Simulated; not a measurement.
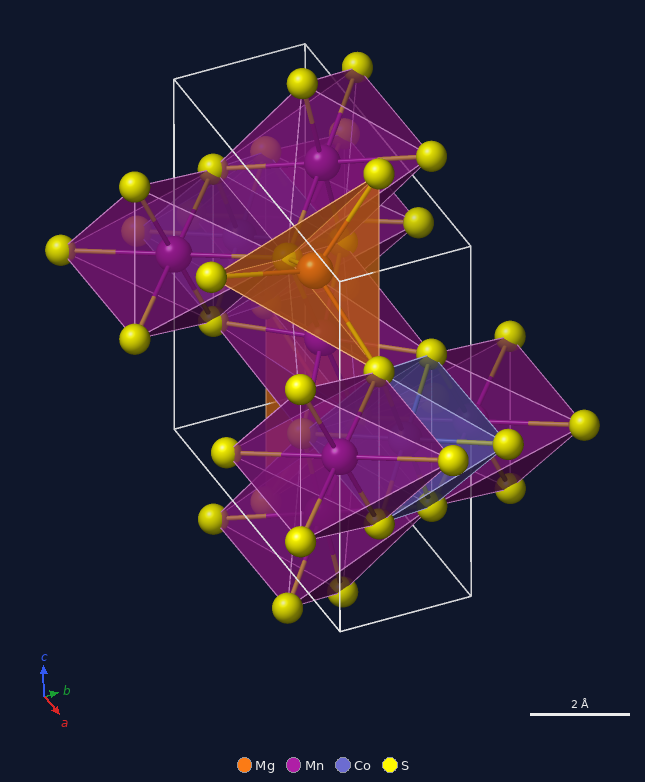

**Figure 1.** The input geometry (polyhedral view of the reduced cell, seen slightly off an axis; polyhedra are completed across the faces of the cell).

**Mg₂Mn₃CoS₈: field-gradient calculation (part 1 of 2)**

- system: Mg₂Mn₃CoS₈ (14 atoms in the cell)
- method: DFT, PBE, plane-wave PAW, default files, scalar-relativistic, spin-polarised

The structure derives from a Materials Project entry. Figures and captions count atoms from 1; the log counts them from 0 in places.

The input:
```yaml
crystal:
  lattice:
    - [6.2140636207, -3.5898794744, 0.0]
    - [6.2140636207, 3.5898794744, 0.0]
    - [-4.1560579106, 0.0, 5.8658767151]
  atoms:
    - { symbol: Mg, position: [0.1237885, 0.1237885, 0.876337] }
    - { symbol: Mg, position: [0.8762115, 0.8762115, 0.123663] }
    - { symbol: Mn, position: [0.5, 0.0, 0.5], spin: 4.0 }
    - { symbol: Mn, position: [0.5, 0.5, 0.0], spin: 4.0 }
    - { symbol: Mn, position: [0.0, 0.5, 0.5], spin: 4.0 }
    - { symbol: Co, position: [0.5, 0.5, 0.5], spin: 4.0 }
    - { symbol: S, position: [0.261312, 0.261312, 0.73828] }
    - { symbol: S, position: [0.728972, 0.293957, 0.271449] }
    - { symbol: S, position: [0.293957, 0.728972, 0.271449] }
    - { symbol: S, position: [0.728882, 0.728882, 0.706161] }
    - { symbol: S, position: [0.706043, 0.271028, 0.728551] }
    - { symbol: S, position: [0.271118, 0.271118, 0.293839] }
    - { symbol: S, position: [0.738688, 0.738688, 0.26172] }
    - { symbol: S, position: [0.271028, 0.706043, 0.728551] }
magnetization:
  spin_polarized: true
kpoints:
  mp_grid: { grid: [5, 5, 5] }
scf:
  occupations: { method: fermi_dirac, width: 0.02 }
hamiltonian:
  xc: pbe
  pseudopotentials: { kind: paw }
output:
  forces: true
  stress: true
  populations: true
  efg:
    quadrupole_moments_barn: { Mg: 0.1994, Mn: 0.33, Co: 0.42, S: -0.0694 }
    contact_densities: true
```

Machine: 1 thread of Arm Neoverse V1, 24 GiB of memory available, shared host.

Command:
```bash
dft run input.yaml --threads 1 --pin off --max-ram 3072MiB --backend cpu --events-out ev --progress --plain --runs-dir out
```

Log:
```
Warning: where an SCF of this run starts from atoms to list the orders of its open shells, Co (site 5, from 0) starts with 3.00 μB on its 3d shell, in the place of the 4.00 μB that the deck gives it: its open shells can hold no more by Hund's first rule. To start from spheres of the given moment, type scf.initial_density.shell_occupations: []
Engine: dft, aarch64-unknown-linux-gnu
Pseudopotentials: kind: paw
Pseudopotential: Mg, paw, valence charge 10, recommended cutoff 420 eV (normal), Mg.paw
Pseudopotential: Mn, paw, valence charge 15, recommended cutoff 420 eV (normal), Mn.paw
Pseudopotential: Co, paw, valence charge 17, recommended cutoff 420 eV (normal), Co.paw
Pseudopotential: S, paw, valence charge 6, recommended cutoff 420 eV (normal), S.paw
Functional definition: PBE
  parameter kappa = 0.804
  parameter beta = 0.06672455060314922
  exchange = pbe_x(kappa = kappa, mu = beta*pi^2/3)
  correlation = pbe_c(beta = beta)
Crystal: 14 atoms, lattice volume = 261.709 Å³
Basis set: ecut = 420 eV, 5043 PW (Γ), exchange–correlation on 96×96×100 points (8 copies of the dense FFT grid, shifted against one another)
Bands: 88, of which v1, the nominal top of the filled ones, is band 65 counted from 1 (64 counted from 0)
Symmetry: 4 space group operations
Space group: C2/m (ITA 12), of the structure as read, at distance tolerance 6.4e-5 Å
Magnetic group: BNS 12.58 (UNI 65), of the structure as read, at distance tolerance 6.4e-5 Å
k-points: 39 of 125
Non-local potential: Mg, projectors of the file, l = 0: 3, l = 1: 2, l = 2: 1
Non-local potential: Mn, projectors of the file, l = 0: 3, l = 1: 2, l = 2: 3, l = 3: 1
Non-local potential: Co, projectors of the file, l = 0: 3, l = 1: 2, l = 2: 3, l = 3: 1
Non-local potential: S, projectors of the file, l = 0: 2, l = 1: 2, l = 2: 2
PAW form: soft (Blöchl's): semilocal exchange-correlation on the pseudo side does not see the compensation charge
PAW one-centre angular grid: Mg, 110 points (default); XC on 64 Gauss nodes
PAW one-centre angular grid: Mn, 590 points (default); XC on 64 Gauss nodes
PAW one-centre angular grid: Co, 590 points (default); XC on 64 Gauss nodes
PAW one-centre angular grid: S, 110 points (default); XC on 64 Gauss nodes
Initial density: superposition of atomic densities (chi_scale 0.1, normalization cell, long waves kept (reshape's long-wave potential 0.08 eV rms))
Starting moments: Σ|m| = 16 μB on 4 of 14 sites
Initial wavefunctions: pseudopotential atomic-orbital guess
Functional: x = pbe(κ = 0.804, μ = 0.2195149727645171), c = pbe(β = 0.06672455060314922)
SCF iter   1: F=—  HF=-27896.974739 eV  |F-HF|=—  |Δ(HF+E_count)|=         —  Δρ=8.55e-2 (↑8.55e-2 ↓4.61e-2)  dr2=3.14e1  dr2_m=5.56e0  M=12.190 μB ∫|m|=12.866 μB  β_m=0.30  ethr=3.10e-3  ⟨swp⟩=6.1  Hψ=25506  notcnv=0  defer=127
Mixer restart at iter 1: flushing history
preconditioner: auto → Kerker (q_TF=auto, 2.428 Å⁻¹)  [metal: Δε(μ)=0.008 eV  Ē_g=8.459 eV  σ=0.020 eV  W_gap=0.10  n_scr=58 (ndim 8)  ℏωp=20.8 eV  f_vac=0.000  D(μ)=14.78/eV (n_scr^D=136)]
spin=Collinear: Kerker preconditioning applied to the charge; magnetization (m = ρ↑ − ρ↓) channel mixes plain (no charge-response kernel on spin).
SCF iter   2: F=—  HF=-27896.446831 eV  |F-HF|=—  |Δ(HF+E_count)|=   5.28e-1  Δρ=6.49e-2 (↑5.47e-2 ↓6.49e-2)  dr2=6.46e0  dr2_m=7.68e0  M=11.419 μB ∫|m|=12.089 μB  β_m=0.51  ethr=3.10e-3  ⟨swp⟩=3.0  Hψ=14883  notcnv=0  defer=782
SCF iter   3: F=—  HF=-27896.886674 eV  |F-HF|=—  |Δ(HF+E_count)|=   4.40e-1  Δρ=3.62e-2 (↑3.62e-2 ↓2.72e-2)  dr2=2.19e0  dr2_m=2.17e0  M=11.473 μB ∫|m|=12.001 μB  β_m=0.72  ethr=3.10e-3  ⟨swp⟩=2.3  Hψ=12369  notcnv=0  defer=766
SCF iter   4: F=—  HF=-27897.047754 eV  |F-HF|=—  |Δ(HF+E_count)|=         —  Δρ=3.78e-2 (↑1.34e-2 ↓3.78e-2)  dr2=5.07e0  dr2_m=4.20e-1  M=10.308 μB ∫|m|=11.986 μB  β_m=0.72  ethr=1.69e-3  ⟨swp⟩=2.5  Hψ=13655  notcnv=0  defer=763
Mixer restart at iter 4: flushing history
SCF iter   5: F=—  HF=-27897.600770 eV  |F-HF|=—  |Δ(HF+E_count)|=   5.53e-1  Δρ=4.51e-2 (↑3.36e-2 ↓4.51e-2)  dr2=8.89e0  dr2_m=1.63e-1  M=11.646 μB ∫|m|=12.259 μB  β_m=0.38  ethr=1.69e-3  ⟨swp⟩=4.0  Hψ=15661  notcnv=0  defer=737
SCF iter   6: F=—  HF=-27896.686397 eV  |F-HF|=—  |Δ(HF+E_count)|=   9.14e-1  Δρ=1.13e-2 (↑1.13e-2 ↓7.93e-3)  dr2=5.01e-1  dr2_m=1.05e-2  M=10.906 μB ∫|m|=12.106 μB  β_m=0.76  ethr=1.69e-3  ⟨swp⟩=3.1  Hψ=14537  notcnv=0  defer=736
SCF iter   7: F=—  HF=-27896.680054 eV  |F-HF|=—  |Δ(HF+E_count)|=   6.34e-3  Δρ=6.91e-3 (↑6.91e-3 ↓2.55e-3)  dr2=1.50e-1  dr2_m=2.21e-2  M=10.593 μB ∫|m|=12.257 μB  β_m=0.61  ethr=3.86e-4  ⟨swp⟩=3.0  Hψ=14540  notcnv=0  defer=749
SCF iter   8: F=—  HF=-27896.649974 eV  |F-HF|=—  |Δ(HF+E_count)|=   3.01e-2  Δρ=2.23e-3 (↑2.23e-3 ↓7.83e-4)  dr2=1.55e-2  dr2_m=3.63e-3  M=10.496 μB ∫|m|=12.276 μB  β_m=0.80  ethr=1.15e-4  ⟨swp⟩=2.5  Hψ=12691  notcnv=0  defer=749
SCF iter   9: F=—  HF=-27896.654295 eV  |F-HF|=—  |Δ(HF+E_count)|=   4.32e-3  Δρ=2.83e-3 (↑1.67e-3 ↓2.83e-3)  dr2=3.60e-2  dr2_m=4.30e-3  M=10.558 μB ∫|m|=12.298 μB  β_m=0.72  ethr=1.20e-5  ⟨swp⟩=2.0  Hψ=12745  notcnv=0  defer=749
SCF iter  10: F=—  HF=-27896.650956 eV  |F-HF|=—  |Δ(HF+E_count)|=   3.34e-3  Δρ=7.44e-4 (↑4.50e-4 ↓7.44e-4)  dr2=2.41e-3  dr2_m=1.32e-4  M=10.492 μB ∫|m|=12.277 μB  β_m=0.86  ethr=1.20e-5  ⟨swp⟩=2.1  Hψ=12991  notcnv=0  defer=749
SCF iter  11: F=—  HF=-27896.651706 eV  |F-HF|=—  |Δ(HF+E_count)|=   7.49e-4  Δρ=2.55e-4 (↑2.55e-4 ↓1.53e-4)  dr2=3.41e-4  dr2_m=9.31e-6  M=10.482 μB ∫|m|=12.288 μB  β_m=0.90  ethr=1.86e-6  ⟨swp⟩=2.0  Hψ=14001  notcnv=0  defer=758
SCF iter  12: F=—  HF=-27896.651725 eV  |F-HF|=—  |Δ(HF+E_count)|=   1.93e-5  Δρ=1.68e-4 (↑1.47e-4 ↓1.68e-4)  dr2=1.28e-4  dr2_m=2.83e-5  M=10.493 μB ∫|m|=12.287 μB  β_m=0.95  ethr=2.62e-7  ⟨swp⟩=2.0  Hψ=12052  notcnv=0  defer=759
SCF iter  13: F=—  HF=-27896.651746 eV  |F-HF|=—  |Δ(HF+E_count)|=   2.10e-5  Δρ=1.72e-4 (↑1.60e-4 ↓1.72e-4)  dr2=1.44e-4  dr2_m=2.60e-5  M=10.497 μB ∫|m|=12.286 μB  β_m=0.85  ethr=9.81e-8  ⟨swp⟩=2.0  Hψ=12037  notcnv=0  defer=759
SCF iter  14: F=—  HF=-27896.651748 eV  |F-HF|=—  |Δ(HF+E_count)|=   1.97e-6  Δρ=3.90e-5 (↑3.62e-5 ↓3.90e-5)  dr2=1.01e-5  dr2_m=5.16e-7  M=10.499 μB ∫|m|=12.285 μB  β_m=0.90  ethr=9.81e-8  ⟨swp⟩=2.0  Hψ=7951  notcnv=0  defer=759
SCF iter  15: F=—  HF=-27896.651672 eV  |F-HF|=—  |Δ(HF+E_count)|=   7.59e-5  Δρ=2.02e-5 (↑2.02e-5 ↓4.70e-6)  dr2=9.90e-7  dr2_m=2.03e-7  M=10.497 μB ∫|m|=12.286 μB  β_m=0.92  ethr=7.75e-9  ⟨swp⟩=2.0  Hψ=11941  notcnv=0  defer=759
SCF iter  16: F=—  HF=-27896.651672 eV  |F-HF|=—  |Δ(HF+E_count)|=   4.85e-8  Δρ=3.86e-6 (↑3.86e-6 ↓3.23e-6)  dr2=1.22e-7  dr2_m=2.06e-9  M=10.498 μB ∫|m|=12.286 μB  β_m=0.96  ethr=7.61e-10  ⟨swp⟩=2.2  Hψ=10619  notcnv=0  defer=759
SCF iter  17: F=—  HF=-27896.651672 eV  |F-HF|=—  |Δ(HF+E_count)|=   1.84e-8  Δρ=3.23e-6 (↑3.23e-6 ↓1.63e-6)  dr2=1.68e-8  dr2_m=1.12e-8  M=10.498 μB ∫|m|=12.286 μB  β_m=0.98  ethr=9.35e-11  ⟨swp⟩=2.0  Hψ=11249  notcnv=0  defer=759
SCF iter  18: F=—  HF=-27896.651672 eV  |F-HF|=—  |Δ(HF+E_count)|=   1.17e-8  Δρ=4.89e-6 (↑3.84e-6 ↓4.89e-6)  dr2=1.79e-7  dr2_m=2.65e-9  M=10.498 μB ∫|m|=12.286 μB  β_m=0.99  ethr=1.29e-11  ⟨swp⟩=2.0  Hψ=11250  notcnv=0  defer=759
SCF iter  19: F=-27896.651672 eV  HF=-27896.651672 eV  |F-HF|=1.17e-9  |Δ(HF+E_count)|=   4.84e-9  Δρ=4.41e-7 (↑4.05e-7 ↓4.41e-7)  dr2=3.20e-9  dr2_m=2.53e-11  M=10.498 μB ∫|m|=12.286 μB  ethr=1.29e-11  ⟨swp⟩=10.1  Hψ=29971  notcnv=0
SCF 1 converged in 19 iterations: F = -27896.651672 eV  dr2 = 3.20e-9
  greatest PAW one-centre occupation: 1.001 electrons in one spin orbital (limit 2), on the Mn atom at site 3 (counted from 0), in its partial waves of l = 1
```

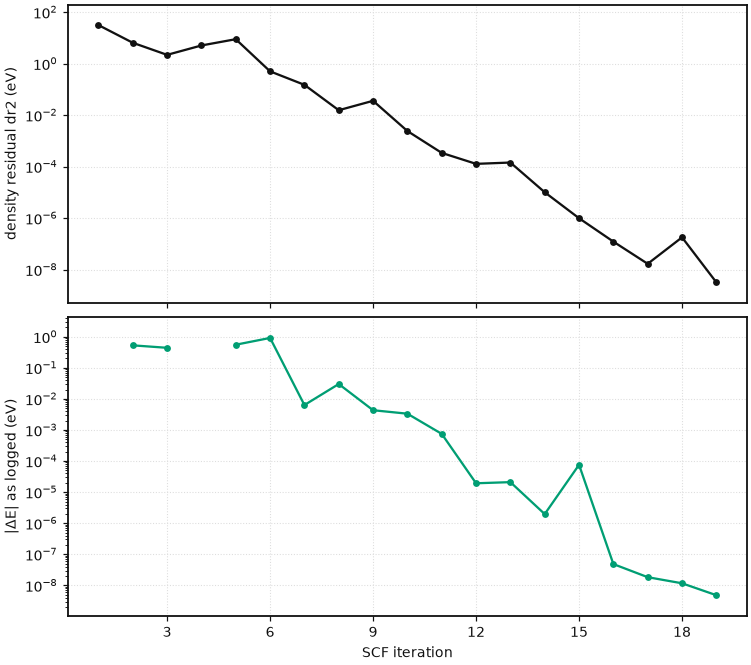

**Figure 2.** Convergence of the self-consistent field: density residual dr2 and size of the energy change against the SCF iteration. The residual falls unevenly and jumps up by a factor of two or more 3 times on the way down.

```
WARN: an SCF from ferrimagnetic starting moments (0.00, 0.00, 4.00, -4.00, 4.00, 4.00, 0.00, 0.00, 0.00, 0.00, 0.00, 0.00, 0.00, 0.00 Bohr magnetons, atom by atom) was not made, by what the run has read of turns of its moments that order reads lower: the deck asks for what bars it, or types moments that do (magnetization.spin_polarized, in the input reference, names some of the keys), or the run goes by scf.lower_state_search: light, the default, which as a rule tries one only behind a close that has lost an order of both signs, or on which an open d or half-filled 4f shell of a PAW file has lost a moment that was set nearer to Hund's than to what is left; or, under a Hubbard U, one that names an f shell that the input leaves bare beside given moments, or a larger moment for a shell of low spin that is given one. standard, with a start from the atoms, tries one behind each close (in a relaxation, ahead of its steps or at their end). To set out from that order, type those moments (crystal.atoms[].spin; where shells were raised to Hund's moment, beside crystal.symmetry.detect: false) under scf.lower_state_search: light. The bands of the close that named these starting moments, or of the one ahead of a search that led to it (under cold or Methfessel-Paxton smearing those of the Gaussian ahead of it) read a cost of -62.37 meV for the turn to them, carried on from a small turn (-62.37 by the pairs of d shells alone)
SCF converged after 19 iterations
Magnetization: 10.4982 μB (70.2491 up, 59.7509 down)
Absolute magnetization: 12.2858 μB (∫|ρ↑−ρ↓|, with the PAW one-centre terms)
Spin contamination: 0.8632 ħ² per cell (⟨S²⟩ above its minimum at these occupations)
Per-site moments (μB) at R_I (Å): [(0.017181961176738394, 0.9992038873975151), (0.01718196117673865, 0.999203887397515), (3.3869840710448473, 1.0017428505962598), (3.403038987185987, 1.0008108595675171), (3.3869840710448478, 1.0017428505962598), (-0.4786592669454236, 0.9597717312643361), (-0.02690070566470388, 0.9992038873975151), (-0.02180523356523112, 0.9611638579157583), (-0.021805233565230862, 0.9611638579157583), (-0.02127170199916146, 0.9597717312643361), (-0.021805233565230613, 0.9611638579157588), (-0.0212717019991615, 0.9597717312643363), (-0.026900705664703928, 0.999203887397515), (-0.021805233565230883, 0.9611638579157588)]
Free energy (F): -27896.651672 eV
Harris-Foulkes:  -27896.651672 eV  (|F-HF|=1.17e-9)
Internal energy: -27896.640493 eV  (E = F + TS)
E sigma→0 (E₀):  -27896.646083 eV
Entropy (-TS):   -0.011179 eV (-0.799 meV/atom)
Fermi energy:    8.085131 eV
--- Per-component energies (eV) ---
  E_band       = -2090.389333
  E_kinetic    = 2359.793876
  E_local      = -17288.335478  (includes V_loc(G=0)·N_el)
  E_nonlocal   = 1611.380241
  E_hartree    = 7061.835458
  E_xc         = -1330.932669
  E_vxc        = -1410.719571  (∫ρ·V_xc dr)
  E_paw        = -10808.136363  (= ΣΔE_a)
  E_vpaw       = -1486.182431  (= ΣTr[D̂ρ^β])
  E_aug_tail   = 0.000069  (compensation charges beyond the density's cutoff)
  E_ewald      = -9502.245626
  E_smearing   = -0.011179  (= −TS)
  E_closure    = 0.000000  (closes the sum)
  Σ components = -27896.651672   (vs F -27896.651672, Δ=0.00e0)
--- Forces (eV/Å), atoms counted from 1 ---
  atom   1  Mg    -0.04102483    -0.00000000     0.01307292
  atom   2  Mg     0.04102483     0.00000000    -0.01307292
  atom   3  Mn     0.00000000     0.00000000     0.00000000
  atom   4  Mn     0.00000000     0.00000000     0.00000000
  atom   5  Mn     0.00000000     0.00000000     0.00000000
  atom   6  Co     0.00000000     0.00000000    -0.00000000
  atom   7  S      0.12455588     0.00000000    -0.04292607
  atom   8  S      0.05042886     0.01133801    -0.01212314
  atom   9  S      0.05042886    -0.01133801    -0.01212314
  atom  10  S      0.05338201     0.00000000    -0.03322735
  atom  11  S     -0.05042886     0.01133801     0.01212314
  atom  12  S     -0.05338201    -0.00000000     0.03322735
  atom  13  S     -0.12455588    -0.00000000     0.04292607
  atom  14  S     -0.05042886    -0.01133801     0.01212314
  max |Σ_I F_I| component: 1.39e-17 eV/Å
--- Stress (GPa, compression-positive) ---
       -0.677284      -0.000000      -0.005230
       -0.000000      -0.731360       0.000000
       -0.005231       0.000000      -0.808650
  P = ⅓ Tr σ = -0.7391 GPa (-7.391 kbar)
```

Time and hardware: the run behind this (14 atoms in its input) took 5.7 min of wall time on one thread of Arm Neoverse V1. The machine was shared, and the program was a development build.
